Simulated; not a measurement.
**Run report: EuNi2As2, single-point calculation (part 1 of 2)**

The run: single-point calculation of EuNi2As2 (I4/mmm, 10 atoms in the cell). Method and program: DFT PBE, scalar-relativistic, plane waves, PAW, spin-polarised.

The structure derives from a Materials Project entry. Figures and captions count atoms from 1; the log counts them from 0 in places.

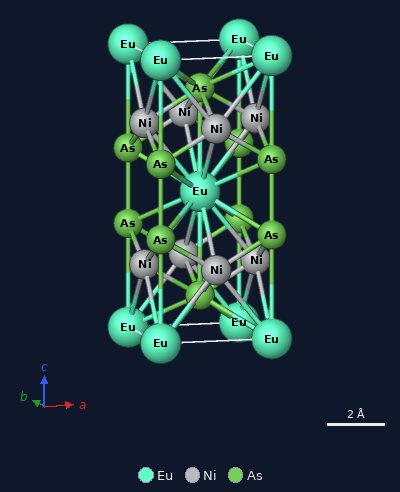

Fig. 1: The structure (ball-and-stick view of the cell of the calculation, seen slightly off an axis).

## Input file
```yaml
crystal:
  lattice:
    - [4.106859536, 0.0, 0.0]
    - [0.0, 4.106859536, 0.0]
    - [0.0, 0.0, 10.1528536493]
  atoms:
    - { symbol: Eu, position: [0.0, 0.0, 0.0], spin: 7.0 }
    - { symbol: Ni, position: [0.0, 0.5, 0.25], spin: 0.8 }
    - { symbol: Ni, position: [0.5, 0.0, 0.25], spin: 0.8 }
    - { symbol: As, position: [0.0, 0.0, 0.6333519614] }
    - { symbol: As, position: [0.0, 0.0, 0.3666480386] }
    - { symbol: Eu, position: [0.5, 0.5, 0.5], spin: -7.0 }
    - { symbol: Ni, position: [0.5, 1.0, 0.75], spin: -0.8 }
    - { symbol: Ni, position: [1.0, 0.5, 0.75], spin: -0.8 }
    - { symbol: As, position: [0.5, 0.5, 1.1333519614] }
    - { symbol: As, position: [0.5, 0.5, 0.8666480386] }
basis:
  ecutwfc: 420
  ecutrho_ratio: 4
kpoints:
  mp_grid: { grid: [8, 8, 4] }
hamiltonian:
  xc: pbe
scf:
  occupations: { method: gaussian, width: 0.05 }
  lower_state_search: "off"
output:
  forces: true
  stress: true
  eigenvalues: true
  populations: true
magnetization:
  spin_polarized: true
```

Machine: 2 threads of Intel Xeon (Granite Rapids), 32 GiB of memory available, shared host.

Launch command:
```bash
dft run input.yaml --threads 2 --pin off --max-ram 5120MiB --backend cpu --events-out ev --progress --plain --runs-dir out
```

## Log
```
Eu: projections on atomic orbitals take those of the free atom [Kr 4d10] 4f7 5s2 5p6 5d0 6s2, of charge +0.00 (hamiltonian.pseudopotentials.projection_atoms); the dataset's partial waves leave at most 1.0e-3 of an orbital's norm unspanned inside its sphere
Engine: dft, x86_64-unknown-linux-gnu
Pseudopotentials: kind: paw
Pseudopotential: Eu, paw, valence charge 17, recommended cutoff 420 eV (normal), Eu.paw
Pseudopotential: Ni, paw, valence charge 18, recommended cutoff 420 eV (normal), Ni.paw
Pseudopotential: As, paw, valence charge 15, recommended cutoff 420 eV (normal), As.paw
Functional definition: PBE
  parameter kappa = 0.804
  parameter beta = 0.06672455060314922
  exchange = pbe_x(kappa = kappa, mu = beta*pi^2/3)
  correlation = pbe_c(beta = beta)
Crystal: 10 atoms, lattice volume = 171.241 Å³
Basis set: ecut = 420 eV, 3345 PW (Γ), exchange–correlation on 60×60×144 points (8 copies of the dense FFT grid, shifted against one another)
Bands: 110, of which v1, the nominal top of the filled ones, is band 83 counted from 1 (82 counted from 0)
Symmetry: 8 space group operations
Space group: P4mm (ITA 99), of the structure as read, at distance tolerance 5.6e-5 Å
Magnetic group: BNS 99.170 (UNI 830), of the structure as read, at distance tolerance 5.6e-5 Å
k-points: 45 of 256 (time reversal used)
Non-local potential: Eu, projectors of the file, l = 0: 3, l = 1: 2, l = 2: 2, l = 3: 3
Non-local potential: Ni, projectors of the file, l = 0: 3, l = 1: 2, l = 2: 3, l = 3: 1
Non-local potential: As, projectors of the file, l = 0: 2, l = 1: 2, l = 2: 3, l = 3: 1
PAW form: soft (Blöchl's): semilocal exchange-correlation on the pseudo side does not see the compensation charge
PAW one-centre angular grid: Eu, 590 points (default); XC on 64 Gauss nodes
PAW one-centre angular grid: Ni, 590 points (default); XC on 64 Gauss nodes
PAW one-centre angular grid: As, 590 points (default); XC on 64 Gauss nodes
Initial density: superposition of atomic densities (chi_scale 0.1, normalization cell)
Starting moments: Σ|m| = 17.2 μB on 6 of 10 sites
Starting magnetic order: antiferromagnet; a translation exchanges its spin sublattices: spin-degenerate at every k-point
Initial wavefunctions: pseudopotential atomic-orbital guess
Functional: x = pbe(κ = 0.804, μ = 0.2195149727645171), c = pbe(β = 0.06672455060314922)
SCF iter   1: F=—  HF=-60322.262974 eV  |F-HF|=—  |Δ(HF+E_count)|=         —  Δρ=1.97e-1 (↑1.97e-1 ↓1.97e-1)  dr2=3.08e1  dr2_m=5.36e1  M=0.000 μB ∫|m|=14.762 μB  β_m=0.30  ethr=3.10e-3  ⟨swp⟩=4.6  Hψ=15368  notcnv=0  defer=423
preconditioner: auto → Kerker (q_TF=auto, 2.714 Å⁻¹)  [metal: Δε(μ)=0.044 eV  Ē_g=9.451 eV  σ=0.050 eV  W_gap=0.45  n_scr=56 (ndim 8)  ℏωp=26.9 eV  f_vac=0.000  D(μ)=4.23/eV (n_scr^D=26)]
spin=Collinear: Kerker preconditioning applied to the charge; magnetization (m = ρ↑ − ρ↓) channel mixes plain (no charge-response kernel on spin).
SCF iter   2: F=—  HF=-60322.279584 eV  |F-HF|=—  |Δ(HF+E_count)|=   1.66e-2  Δρ=1.38e-1 (↑1.38e-1 ↓1.38e-1)  dr2=3.41e0  dr2_m=2.86e1  M=0.000 μB ∫|m|=15.445 μB  β_m=0.30  ethr=3.10e-3  ⟨swp⟩=3.0  Hψ=9892  notcnv=0  defer=900
SCF iter   3: F=—  HF=-60323.256175 eV  |F-HF|=—  |Δ(HF+E_count)|=   9.77e-1  Δρ=7.61e-2 (↑7.61e-2 ↓7.61e-2)  dr2=9.89e0  dr2_m=7.60e0  M=0.000 μB ∫|m|=13.786 μB  β_m=0.30  ethr=2.06e-3  ⟨swp⟩=2.8  Hψ=7376  notcnv=0  defer=927
SCF iter   4: F=—  HF=-60323.507948 eV  |F-HF|=—  |Δ(HF+E_count)|=   2.52e-1  Δρ=7.82e-2 (↑7.82e-2 ↓7.82e-2)  dr2=2.02e0  dr2_m=9.21e0  M=0.000 μB ∫|m|=14.810 μB  β_m=0.30  ethr=2.06e-3  ⟨swp⟩=2.2  Hψ=6456  notcnv=0  defer=900
SCF iter   5: F=—  HF=-60323.838613 eV  |F-HF|=—  |Δ(HF+E_count)|=   3.31e-1  Δρ=4.23e-2 (↑4.23e-2 ↓4.23e-2)  dr2=8.81e0  dr2_m=7.90e-1  M=0.000 μB ∫|m|=13.399 μB  β_m=0.30  ethr=1.22e-3  ⟨swp⟩=3.1  Hψ=9219  notcnv=0  defer=919
SCF iter   6: F=—  HF=-60323.596203 eV  |F-HF|=—  |Δ(HF+E_count)|=   2.42e-1  Δρ=4.88e-2 (↑4.88e-2 ↓4.88e-2)  dr2=7.63e-1  dr2_m=3.55e0  M=0.000 μB ∫|m|=14.667 μB  β_m=0.30  ethr=1.22e-3  ⟨swp⟩=3.0  Hψ=6884  notcnv=0  defer=898
SCF iter   7: F=—  HF=-60323.780061 eV  |F-HF|=—  |Δ(HF+E_count)|=   1.84e-1  Δρ=4.00e-2 (↑4.00e-2 ↓4.00e-2)  dr2=8.19e-1  dr2_m=2.32e0  M=0.000 μB ∫|m|=14.618 μB  β_m=0.30  ethr=4.60e-4  ⟨swp⟩=2.1  Hψ=5401  notcnv=0  defer=910
SCF iter   8: F=—  HF=-60323.752481 eV  |F-HF|=—  |Δ(HF+E_count)|=   2.76e-2  Δρ=2.53e-2 (↑2.53e-2 ↓2.53e-2)  dr2=1.90e-1  dr2_m=9.63e-1  M=0.000 μB ∫|m|=14.401 μB  β_m=0.30  ethr=4.60e-4  ⟨swp⟩=3.6  Hψ=4994  notcnv=0  defer=914
SCF iter   9: F=—  HF=-60323.778298 eV  |F-HF|=—  |Δ(HF+E_count)|=   2.58e-2  Δρ=1.65e-2 (↑1.65e-2 ↓1.65e-2)  dr2=2.85e-2  dr2_m=4.18e-1  M=0.000 μB ∫|m|=14.240 μB  β_m=0.30  ethr=1.14e-4  ⟨swp⟩=2.3  Hψ=5968  notcnv=0  defer=926
Mixer restart at iter 9: flushing history
spin-set hold released at iteration 9 (site moments contracting): the magnetisation degrees of freedom join the quasi-Newton model from the next iteration; the mixer history was flushed
SCF iter  10: F=—  HF=-60323.794659 eV  |F-HF|=—  |Δ(HF+E_count)|=   1.64e-2  Δρ=9.93e-3 (↑9.93e-3 ↓9.93e-3)  dr2=3.03e-2  dr2_m=1.48e-1  M=0.000 μB ∫|m|=14.096 μB  β_m=0.46  ethr=1.71e-5  ⟨swp⟩=2.7  Hψ=7373  notcnv=0  defer=926
SCF iter  11: F=—  HF=-60323.879981 eV  |F-HF|=—  |Δ(HF+E_count)|=   8.53e-2  Δρ=1.74e-2 (↑1.74e-2 ↓1.74e-2)  dr2=8.36e-1  dr2_m=2.81e-1  M=0.000 μB ∫|m|=14.346 μB  β_m=0.20  ethr=1.71e-5  ⟨swp⟩=3.5  Hψ=7588  notcnv=0  defer=926  recentre
SCF iter  12: F=—  HF=-60323.809489 eV  |F-HF|=—  |Δ(HF+E_count)|=   7.05e-2  Δρ=5.11e-3 (↑5.11e-3 ↓5.11e-3)  dr2=1.15e-2  dr2_m=3.78e-2  M=0.000 μB ∫|m|=14.051 μB  β_m=0.30  ethr=1.71e-5  ⟨swp⟩=2.2  Hψ=9031  notcnv=0  defer=925
SCF iter  13: F=—  HF=-60323.813795 eV  |F-HF|=—  |Δ(HF+E_count)|=   4.31e-3  Δρ=1.99e-3 (↑1.99e-3 ↓1.99e-3)  dr2=8.19e-4  dr2_m=6.00e-3  M=0.000 μB ∫|m|=13.987 μB  β_m=0.65  ethr=6.96e-6  ⟨swp⟩=2.5  Hψ=7375  notcnv=0  defer=925
SCF iter  14: F=—  HF=-60323.814997 eV  |F-HF|=—  |Δ(HF+E_count)|=   1.20e-3  Δρ=1.64e-3 (↑1.64e-3 ↓1.64e-3)  dr2=7.80e-3  dr2_m=2.52e-3  M=0.000 μB ∫|m|=13.940 μB  β_m=0.65  ethr=4.93e-7  ⟨swp⟩=2.0  Hψ=7723  notcnv=0  defer=925
SCF iter  15: F=—  HF=-60323.814650 eV  |F-HF|=—  |Δ(HF+E_count)|=   3.47e-4  Δρ=3.05e-4 (↑3.05e-4 ↓3.05e-4)  dr2=3.66e-4  dr2_m=7.19e-5  M=0.000 μB ∫|m|=13.958 μB  β_m=0.68  ethr=4.93e-7  ⟨swp⟩=2.0  Hψ=6249  notcnv=0  defer=925
SCF iter  16: F=—  HF=-60323.814632 eV  |F-HF|=—  |Δ(HF+E_count)|=   1.78e-5  Δρ=6.87e-5 (↑6.87e-5 ↓6.87e-5)  dr2=2.81e-5  dr2_m=1.11e-6  M=0.000 μB ∫|m|=13.963 μB  β_m=0.72  ethr=2.20e-7  ⟨swp⟩=1.2  Hψ=4142  notcnv=0  defer=925
SCF iter  17: F=—  HF=-60323.814637 eV  |F-HF|=—  |Δ(HF+E_count)|=   4.83e-6  Δρ=4.27e-5 (↑4.27e-5 ↓4.27e-5)  dr2=6.15e-6  dr2_m=1.08e-6  M=0.000 μB ∫|m|=13.965 μB  β_m=0.83  ethr=1.69e-8  ⟨swp⟩=2.1  Hψ=6049  notcnv=0  defer=925
SCF iter  18: F=—  HF=-60323.814636 eV  |F-HF|=—  |Δ(HF+E_count)|=   1.49e-7  Δρ=3.47e-5 (↑3.47e-5 ↓3.47e-5)  dr2=4.50e-6  dr2_m=8.63e-7  M=0.000 μB ∫|m|=13.965 μB  β_m=0.82  ethr=3.71e-9  ⟨swp⟩=2.2  Hψ=6494  notcnv=0  defer=925
SCF iter  19: F=-60323.814636 eV  HF=-60323.814636 eV  |F-HF|=2.66e-8  |Δ(HF+E_count)|=   2.85e-7  Δρ=2.20e-6 (↑2.20e-6 ↓2.20e-6)  dr2=4.00e-8  dr2_m=1.24e-9  M=0.000 μB ∫|m|=13.965 μB  ethr=6.02e-11  ⟨swp⟩=12.0  Hψ=29167  notcnv=0
SCF 1 converged in 19 iterations: F = -60323.814636 eV  dr2 = 4.00e-8
  greatest PAW one-centre occupation: 1.001 electrons in one spin orbital (limit 2), on the Ni atom at site 6 (counted from 0), in its partial waves of l = 1
```

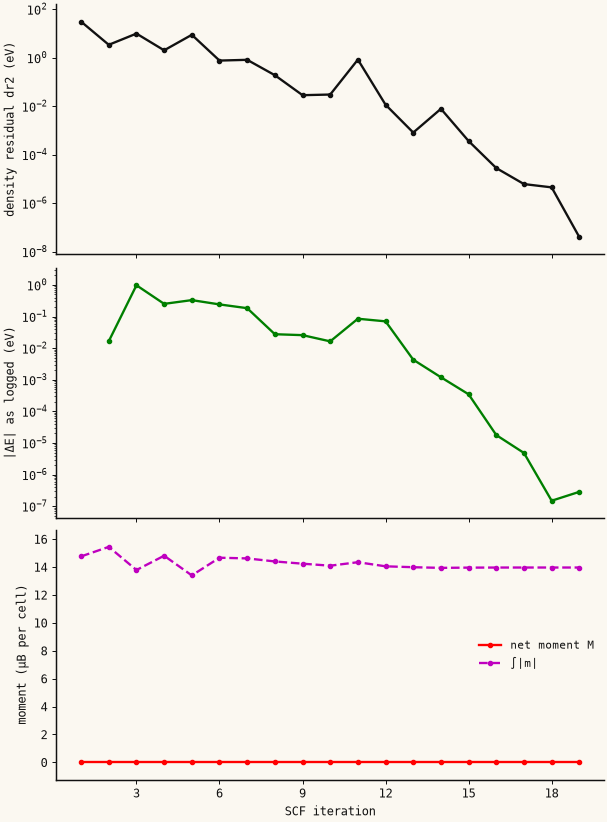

Fig. 2: Convergence of the self-consistent field: density residual dr2, size of the energy change and magnetic moment against the SCF iteration. The residual falls unevenly and jumps up by a factor of two or more 4 times on the way down. The net moment stays at 0.0 μB per cell.

```
SCF converged after 19 iterations
Magnetization: 0.0000 μB (83.0000 up, 83.0000 down)
Absolute magnetization: 14.0238 μB (∫|ρ↑−ρ↓|, with the PAW one-centre terms)
Spin contamination: 6.9835 ħ² per cell (⟨S²⟩ above its minimum at these occupations)
Per-site moments (μB) at R_I (Å): [(6.683666678764204, 1.3216876456674664), (2.3435553484863978e-6, 0.9778221001448878), (2.3435553483805445e-6, 0.9778221001448878), (0.01637217002193464, 0.977822100144888), (0.016375488913773616, 0.9778221001448878), (-6.683666678764204, 1.3216876456674664), (-2.3435553483713203e-6, 0.9778221001448877), (-2.3435553482844253e-6, 0.9778221001448877), (-0.016372170021934192, 0.9778221001448878), (-0.01637548891377351, 0.9778221001448877)]
Free energy (F): -60323.814636 eV
Harris-Foulkes:  -60323.814636 eV  (|F-HF|=2.66e-8)
Internal energy: -60323.807976 eV  (E = F + TS)
E sigma→0 (E₀):  -60323.811306 eV
Entropy (-TS):   -0.006660 eV (-0.666 meV/atom)
Fermi energy:    14.922024 eV
--- Per-component energies (eV) ---
  E_band       = -1933.998905
  E_kinetic    = 2270.310420
  E_local      = -26698.968478  (includes V_loc(G=0)·N_el)
  E_nonlocal   = 811.179626
  E_hartree    = 12251.280746
  E_xc         = -1019.320974
  E_vxc        = -1172.210715  (∫ρ·V_xc dr)
  E_paw        = -26649.668109  (= ΣΔE_a)
  E_vpaw       = -1646.880623  (= ΣTr[D̂ρ^β])
  E_aug_tail   = 0.001851  (compensation charges beyond the density's cutoff)
  E_ewald      = -21288.623059
  E_smearing   = -0.006660  (= −TS)
  E_closure    = 0.000000  (closes the sum)
  Σ components = -60323.814636   (vs F -60323.814636, Δ=0.00e0)
```

The PBE single point behind this (10 atoms in its input) took 56 s of wall time on 2 threads of Intel Xeon 6975P-C (Granite Rapids). The machine was shared, and the program was a development build.
